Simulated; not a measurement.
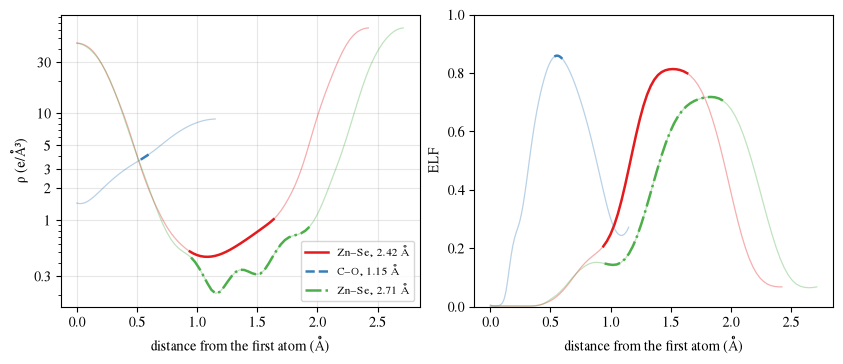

Figure 1: Zn$_{2}$CSe$_{2}$O (slab). Valence electron density and ELF along straight lines between neighbouring atoms. Thin, pale parts lie inside the atomic spheres.

A point of a scan over the structure, not its minimum; not relaxed (largest force 1.9 eV/Å); PAW files of the earlier set (soft_1).

Theory: DFT PBE+D3(BJ), scalar-relativistic, plane waves, PAW.

The density is the valence pseudo-density of a PAW calculation; it isn't the true density close to the nuclei.

**What can be read from the curves?**

Zn–Se (2.42 Å): ρ is about 0.49 e/Å³ halfway; the ELF is about 0.60 at the midpoint.
C–O (1.15 Å): ρ is about 4 e/Å³ halfway; the ELF peaks at about 0.85 between the atoms (inside overlapping PAW spheres, so only a guide); a multiple bond.
Zn–Se (2.71 Å): ρ at the midpoint is about 0.34 e/Å³, with its minimum of 0.21 e/Å³ about 1.2 Å from Zn; the ELF is about 0.40 at the midpoint and 0.15 at its lowest between the atoms.

The PBE+D3(BJ) single point behind this (6 atoms in its input) needed 37 s on one thread of Arm Neoverse V2, with a peak memory of 0.56 GiB. The host was shared, so the time is rough. The program was a development build.
